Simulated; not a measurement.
Single-point calculation, with input and output: PtSe₂

PtSe₂ (slab, 6 atoms in the cell), computed with DFT PBE+D3(BJ), scalar-relativistic, plane waves, PAW, PAW set soft_1, no spin polarisation.

The structure derives from an entry of the Crystallography Open Database. Figures and captions count atoms from 1; the log counts them from 0 in places.

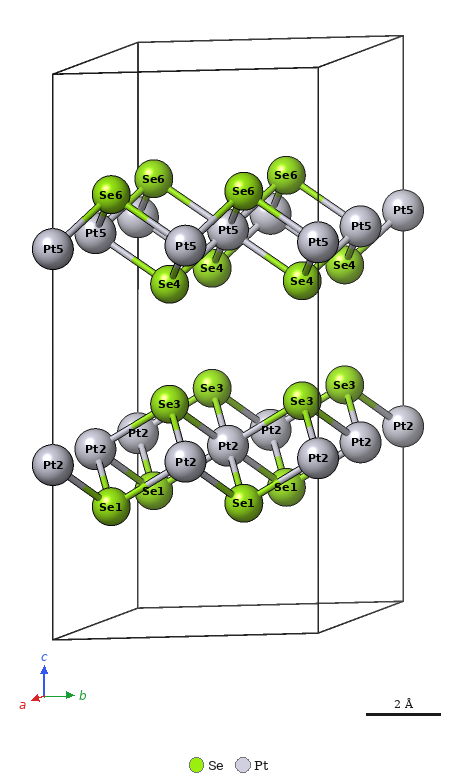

**Figure 1.** The input geometry (ball-and-stick view of the 2 × 2 repeat of the cell, with the vacuum cut short, seen slightly off an axis; atoms are numbered from 1 in the order of the input).

## Input file
```yaml
crystal:
  lattice:
    - [3.7070358307, 0.0, 0.0]
    - [-1.8535179153, 3.2103872021, 0.0]
    - [0.0, 0.0, 22.7981611688]
  atoms:
    - { symbol: Se, position: [0.6666666667, 0.3333333333, 0.1973843402] }
    - { symbol: Pt, position: [0.0, 0.0, 0.2554828983] }
    - { symbol: Se, position: [0.3333333333, 0.6666666667, 0.3135814565] }
    - { symbol: Se, position: [0.3333333333, 0.6666666667, 0.4587686045] }
    - { symbol: Pt, position: [1.0, 1.0, 0.5168671626] }
    - { symbol: Se, position: [0.6666666667, 0.3333333333, 0.5749657208] }
basis:
  ecutwfc: 420
kpoints:
  mp_grid: { grid: [9, 9, 1] }
hamiltonian:
  xc: pbe
  pseudopotentials: { kind: paw, paw: { folder: soft_1 } }
  dispersion: d3bj
scf:
  occupations: { method: gaussian, width: 0.05 }
output:
  forces: true
  eigenvalues: true
efield:
  axis: 3
  dipole_correction: true
  ramp_width: 0.04
```

Hardware: 2 threads of Arm Neoverse V1, 24 GiB of memory available, shared host.

Launched with:
```bash
dft run input.yaml --threads 2 --pin off --max-ram 6144MiB --backend cpu --events-out ev --progress --plain --runs-dir out
```

## What the program printed
```
Engine: dft, aarch64-unknown-linux-gnu
Pseudopotentials: kind: paw
Pseudopotential: Se, paw, valence charge 16, recommended cutoff 420 eV (normal), [file]
Pseudopotential: Pt, paw, valence charge 18, recommended cutoff 420 eV (normal), [file]
Functional definition: PBE
  parameter kappa = 0.804
  parameter beta = 0.06672455060314922
  exchange = pbe_x(kappa = kappa, mu = beta*pi^2/3)
  correlation = pbe_c(beta = beta)
Crystal: 6 atoms, lattice volume = 271.321 Å³
Basis set: ecut = 420 eV, 5357 PW (Γ), exchange–correlation on 50×50×320 points (8 copies of the dense FFT grid, shifted against one another)
Bands: 60, of which v1, the nominal top of the filled ones, is band 50 counted from 1 (49 counted from 0)
Symmetry: 6 space group operations
k-points: 12 of 81 (time reversal used)
Non-local potential: Se, projectors of the file, l = 0: 2, l = 1: 2, l = 2: 3, l = 3: 1
Non-local potential: Pt, projectors of the file, l = 0: 3, l = 1: 2, l = 2: 2, l = 3: 1
PAW form: soft (Blöchl's): semilocal exchange-correlation on the pseudo side does not see the compensation charge
PAW one-centre angular grid: Se, 590 points (default); XC on 64 Gauss nodes
PAW one-centre angular grid: Pt, 590 points (default); XC on 64 Gauss nodes
Initial density: superposition of atomic densities (neutral atoms: chi_scale 0, normalization atom)
Initial wavefunctions: pseudopotential atomic-orbital guess
Functional: x = pbe(κ = 0.804, μ = 0.2195149727645171), c = pbe(β = 0.06672455060314922)
SCF iter   1: F=—  HF=-46931.676971 eV  |F-HF|=—  |Δ(HF+E_count)|=         —  Δρ=5.40e-2  dr2=8.66e0  ethr=3.10e-3  p=0.000 e·Å  D=1.32e-5 V/Å  ΔV_dip=-0.00 eV  dr2_dipole=2.41e-7  V_vac-E_F(+/−)=4.72/4.72 eV  ⟨swp⟩=7.3  Hψ=2803  notcnv=0  defer=2
efield: sawtooth ramp at fractional position 0.8662 (placed from the atoms, in the widest stretch of the axis that holds none; the zero of the levels goes with the place), width 0.0400; the density the first Hamiltonian is built on has a dipole p = 0.000 e·Å; the dipole correction subtracts the counter field D = 1.32e-5 V/Å, which shifts the + side's vacuum level by -0.00 eV against the − side's; the planar-averaged density in the ramp window peaks in size at 1.6e-5 e/Å³
preconditioner: auto → Resta (q_TF=auto, 2.310 Å⁻¹)  ε∞=3.5  [insulator: Δε(μ)=1.027 eV  Ē_g=9.438 eV  σ=0.050 eV  W_gap=1.00  n_scr=70 (ndim 8)  ℏωp=15.0 eV  f_vac=0.505  D(μ)=0.00/eV (n_scr^D=0)  ε∞_Penn≈3.5  vacuum switching on, ρ_ref=6.5e-3 e/Å³]
SCF iter   2: F=—  HF=-46930.499682 eV  |F-HF|=—  |Δ(HF+E_count)|=    1.18e0  Δρ=2.20e-2  dr2=2.24e0  ethr=3.10e-3  p=-0.000 e·Å  D=-6.71e-5 V/Å  ΔV_dip=0.00 eV  dr2_dipole=1.01e-6  V_vac-E_F(+/−)=5.37/5.37 eV  ⟨swp⟩=3.0  Hψ=1507  notcnv=0  defer=72
SCF iter   3: F=—  HF=-46930.124606 eV  |F-HF|=—  |Δ(HF+E_count)|=   3.75e-1  Δρ=1.15e-2  dr2=1.75e-1  ethr=2.24e-3  p=0.000 e·Å  D=3.86e-5 V/Å  ΔV_dip=-0.00 eV  dr2_dipole=3.39e-7  V_vac-E_F(+/−)=5.07/5.07 eV  ⟨swp⟩=2.0  Hψ=974  notcnv=0  defer=68
SCF iter   4: F=—  HF=-46930.111410 eV  |F-HF|=—  |Δ(HF+E_count)|=   1.32e-2  Δρ=1.96e-3  dr2=7.67e-2  ethr=1.75e-4  p=-0.001 e·Å  D=-3.73e-4 V/Å  ΔV_dip=0.01 eV  dr2_dipole=3.37e-5  V_vac-E_F(+/−)=4.91/4.90 eV  ⟨swp⟩=2.0  Hψ=947  notcnv=0  defer=68
SCF iter   5: F=—  HF=-46930.105875 eV  |F-HF|=—  |Δ(HF+E_count)|=   5.53e-3  Δρ=9.59e-4  dr2=1.20e-2  ethr=7.67e-5  p=0.000 e·Å  D=2.33e-4 V/Å  ΔV_dip=-0.01 eV  dr2_dipole=1.21e-5  V_vac-E_F(+/−)=4.81/4.81 eV  ⟨swp⟩=2.0  Hψ=811  notcnv=0  defer=68
SCF iter   6: F=—  HF=-46930.105676 eV  |F-HF|=—  |Δ(HF+E_count)|=   2.00e-4  Δρ=4.21e-4  dr2=6.44e-4  ethr=1.20e-5  p=-0.000 e·Å  D=-1.24e-4 V/Å  ΔV_dip=0.00 eV  dr2_dipole=4.16e-6  V_vac-E_F(+/−)=4.83/4.83 eV  ⟨swp⟩=2.0  Hψ=816  notcnv=0  defer=68
SCF iter   7: F=—  HF=-46930.106158 eV  |F-HF|=—  |Δ(HF+E_count)|=   4.82e-4  Δρ=1.70e-4  dr2=3.94e-4  ethr=6.44e-7  p=0.001 e·Å  D=8.30e-4 V/Å  ΔV_dip=-0.02 eV  dr2_dipole=1.62e-4  V_vac-E_F(+/−)=4.81/4.83 eV  ⟨swp⟩=2.1  Hψ=917  notcnv=0  defer=68
SCF iter   8: F=—  HF=-46930.106185 eV  |F-HF|=—  |Δ(HF+E_count)|=   2.74e-5  Δρ=1.22e-4  dr2=2.66e-4  ethr=3.94e-7  p=-0.001 e·Å  D=-7.45e-4 V/Å  ΔV_dip=0.02 eV  dr2_dipole=1.34e-4  V_vac-E_F(+/−)=4.83/4.81 eV  ⟨swp⟩=2.0  Hψ=793  notcnv=0  defer=68
SCF iter   9: F=—  HF=-46930.106166 eV  |F-HF|=—  |Δ(HF+E_count)|=   1.97e-5  Δρ=5.13e-5  dr2=2.77e-5  ethr=2.66e-7  p=-0.000 e·Å  D=-2.14e-4 V/Å  ΔV_dip=0.00 eV  dr2_dipole=1.11e-5  V_vac-E_F(+/−)=4.82/4.82 eV  ⟨swp⟩=1.9  Hψ=676  notcnv=0  defer=68
SCF iter  10: F=—  HF=-46930.106236 eV  |F-HF|=—  |Δ(HF+E_count)|=   7.05e-5  Δρ=1.34e-5  dr2=1.55e-6  ethr=2.77e-8  p=-0.000 e·Å  D=-4.15e-5 V/Å  ΔV_dip=0.00 eV  dr2_dipole=5.29e-7  V_vac-E_F(+/−)=4.82/4.82 eV  ⟨swp⟩=2.0  Hψ=918  notcnv=0  defer=68
SCF iter  11: F=—  HF=-46930.106237 eV  |F-HF|=—  |Δ(HF+E_count)|=   4.90e-7  Δρ=7.47e-6  dr2=3.03e-7  ethr=1.55e-9  p=0.000 e·Å  D=2.58e-6 V/Å  ΔV_dip=-0.00 eV  dr2_dipole=6.22e-9  V_vac-E_F(+/−)=4.82/4.82 eV  ⟨swp⟩=2.0  Hψ=1138  notcnv=0  defer=68
SCF iter  12: F=-46930.106237 eV  HF=-46930.106237 eV  |F-HF|=2.20e-9  |Δ(HF+E_count)|=   2.50e-8  Δρ=2.56e-6  dr2=3.16e-8  ethr=1.00e-10  p=0.000 e·Å  D=5.43e-6 V/Å  ΔV_dip=-0.00 eV  dr2_dipole=8.50e-10  V_vac-E_F(+/−)=4.82/4.82 eV  ⟨swp⟩=14.4  Hψ=3650  notcnv=0
SCF 1 converged in 12 iterations: F = -46930.106237 eV  dr2 = 3.16e-8
  greatest PAW one-centre occupation: 1.000 electrons in one spin orbital (limit 2), on the Pt atom at site 1 (counted from 0), in its partial waves of l = 0
```

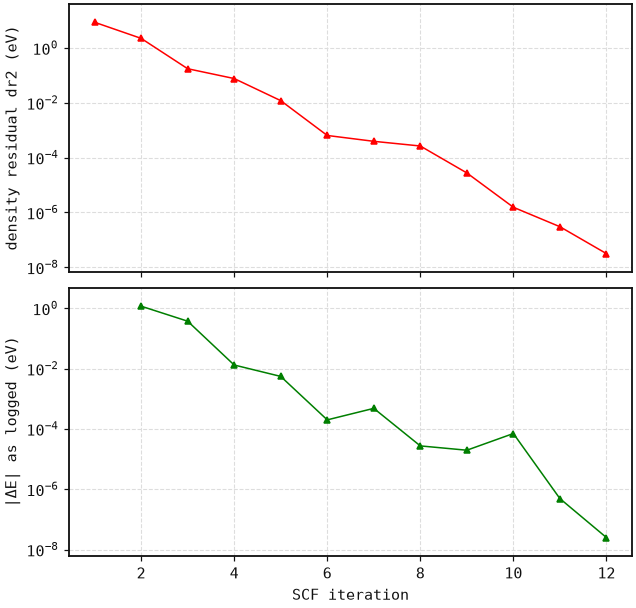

**Figure 2.** Convergence of the self-consistent field: density residual dr2 and size of the energy change against the SCF iteration. The residual falls at every step.

```
SCF converged after 12 iterations
Free energy (F): -46930.106237 eV
Harris-Foulkes:  -46930.106237 eV  (|F-HF|=2.20e-9)
Internal energy: -46930.106237 eV  (E = F + TS)
E sigma→0 (E₀):  -46930.106237 eV
Fermi energy:    3.066991 eV
Dipole field:    D = 0.000039 V/Å  (p = 0.000059 e·Å, saw-weighted, corrected)
Work function:   Φ+ = 4.8172 eV   Φ− = 4.8180 eV
Levels:          The Fermi level and band energies are counted from a zero that moves with the ramp; work functions are not
--- Per-component energies (eV) ---
  E_band       = -2907.839684
  E_kinetic    = 1633.932572
  E_local      = -93339.718668  (includes V_loc(G=0)·N_el)
  E_nonlocal   = -1008.885538
  E_hartree    = 46050.298926
  E_xc         = -804.758844
  E_vxc        = -903.836555  (∫ρ·V_xc dr)
  E_paw        = -27488.882719  (= ΣΔE_a)
  E_vpaw       = -1389.933260  (= ΣTr[D̂ρ^β])
  E_aug_tail   = 0.000777  (compensation charges beyond the density's cutoff)
  E_efield     = 0.000000  (sawtooth field / dipole correction)
  E_vefield    = 0.000000  (∫n·V_field dr)
  E_ewald      = 28030.004103
  E_disp       = -2.096847  (pairwise vdW)
  E_smearing   = -0.000000  (= −TS)
  E_closure    = -0.000000  (closes the sum)
  Σ components = -46930.106237   (vs F -46930.106237, Δ=0.00e0)
--- Forces (eV/Å), atoms counted from 1 ---
  atom   1  Se    -0.00000000    -0.00000000    -0.02354081
  atom   2  Pt     0.00000000    -0.00000000     0.02093684
  atom   3  Se    -0.00000000     0.00000000    -0.19090494
  atom   4  Se     0.00000000    -0.00000000     0.19087149
  atom   5  Pt    -0.00000000     0.00000000    -0.02092549
  atom   6  Se    -0.00000000    -0.00000000     0.02355075
  max |Σ_I F_I| component: 1.22e-5 eV/Å
--- Band table (eV; the first three rows and the last of 12) ---
  k-point 0: bands = ["-96.3016", "-96.3014", "-50.4525", "-50.4525", "-50.4523", "-50.4523", "-50.4037", "-50.4035", "-45.1772", "-45.1772", "-45.1771", "-45.1771", "-45.1586", "-45.1586", "-45.1583", "-45.1583", "-45.1543", "-45.1543", "-45.1542", "-45.1542", "-45.1512", "-45.1496", "-45.1214", "-45.1214", "-45.1213", "-45.1213", "-45.1089", "-45.1088", "-11.9021", "-11.8005", "-10.1859", "-9.9927", "-3.2345", "-2.8801", "-2.8801", "-2.8680", "-2.8680", "-2.7444", "-0.6519", "-0.6519", "-0.6498", "-0.6498", "0.5077", "1.0276", "1.2193", "2.1351", "2.1351", "2.2563", "2.2563", "2.3068", "5.0721", "5.0721", "5.2516", "5.2516", "6.7703", "7.1686", "7.5451", "7.8028", "7.9492", "8.6400"]
  k-point 1: bands = ["-96.3015", "-96.3013", "-50.4537", "-50.4535", "-50.4528", "-50.4526", "-50.4036", "-50.4034", "-45.1772", "-45.1772", "-45.1771", "-45.1771", "-45.1586", "-45.1586", "-45.1583", "-45.1582", "-45.1543", "-45.1542", "-45.1542", "-45.1541", "-45.1512", "-45.1495", "-45.1214", "-45.1213", "-45.1213", "-45.1213", "-45.1088", "-45.1087", "-11.7706", "-11.6670", "-10.1871", "-10.0026", "-3.1359", "-2.8936", "-2.8882", "-2.8026", "-2.7895", "-2.6018", "-0.8554", "-0.8438", "-0.7460", "-0.7398", "0.3148", "0.6185", "1.2579", "2.0196", "2.0484", "2.1352", "2.2525", "2.6727", "4.2671", "4.4956", "4.8876", "5.0672", "7.2273", "7.4817", "8.1342", "8.2968", "8.6454", "8.9556"]
  k-point 2: bands = ["-96.3015", "-96.3013", "-50.4568", "-50.4566", "-50.4537", "-50.4535", "-50.4034", "-50.4032", "-45.1772", "-45.1772", "-45.1770", "-45.1769", "-45.1587", "-45.1586", "-45.1583", "-45.1582", "-45.1544", "-45.1543", "-45.1540", "-45.1539", "-45.1511", "-45.1494", "-45.1215", "-45.1214", "-45.1213", "-45.1212", "-45.1087", "-45.1086", "-11.4080", "-11.2980", "-10.1932", "-10.0308", "-3.0697", "-2.8693", "-2.6639", "-2.6231", "-2.6071", "-2.2876", "-1.5896", "-1.5183", "-0.8740", "-0.8607", "-0.0754", "0.0895", "1.3496", "1.7873", "1.8692", "1.9215", "2.0269", "2.5205", "3.3918", "3.9218", "4.6655", "4.8547", "7.8074", "8.0316", "8.0364", "8.3655", "9.0060", "9.5537"]
  k-point 11: bands = ["-96.3014", "-96.3012", "-50.4600", "-50.4600", "-50.4598", "-50.4598", "-50.4029", "-50.4027", "-45.1771", "-45.1771", "-45.1768", "-45.1768", "-45.1589", "-45.1585", "-45.1582", "-45.1578", "-45.1544", "-45.1543", "-45.1539", "-45.1538", "-45.1509", "-45.1492", "-45.1217", "-45.1216", "-45.1211", "-45.1210", "-45.1085", "-45.1084", "-10.3410", "-10.1559", "-10.1559", "-10.0940", "-3.1231", "-3.0397", "-2.7726", "-2.6965", "-2.6771", "-2.6559", "-1.6824", "-1.2548", "-1.2507", "-0.9913", "-0.3202", "-0.3064", "-0.2225", "-0.0027", "0.9387", "1.2020", "1.2646", "1.5327", "3.7204", "3.7621", "4.1997", "4.3093", "7.8071", "8.6201", "9.7718", "10.2063", "10.7433", "10.7613"]
```

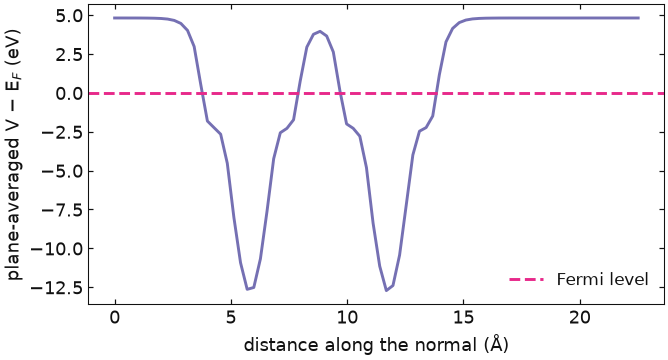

**Figure 3.** Plane average of the electrostatic potential energy of an electron across the cell, from the Fermi level. The vacuum level lies 4.82 eV above the Fermi level.

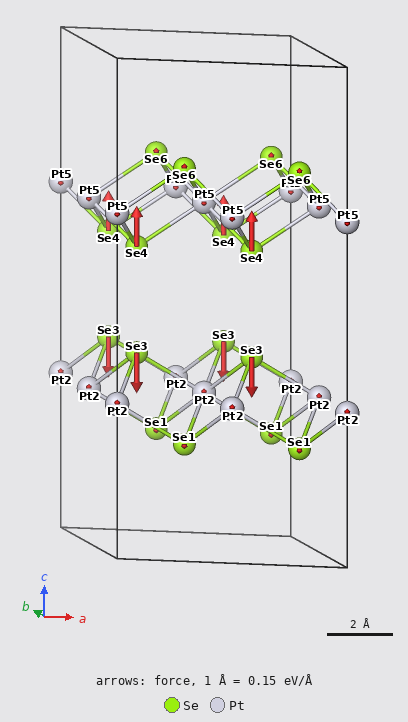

**Figure 4.** Forces on the atoms as red arrows (ball-and-stick view of the 2 × 2 repeat of the cell, with the vacuum cut short, seen slightly off an axis; atoms are numbered from 1 in the order of the input). The largest act on Se3, Se4 (0.19 eV/Å). The geometry is not a stationary point of this energy.

## Key numbers

- outcome: converged
- electrons treated: 100
- free energy: −46930.1062 eV
- work function, top face: 4.82 eV
- work function, bottom face: 4.82 eV
- Fermi energy: 3.067 eV
- gap on the k-point mesh: 0.65 eV
- work function (upper face): 4.82 eV
- largest force (length of the vector): 0.191 eV/Å
- wall time: 12 s (CPU time 24 s)
- peak memory: 0.56 GiB

## Remarks

Spin–orbit coupling is left out, which matters for Pt.
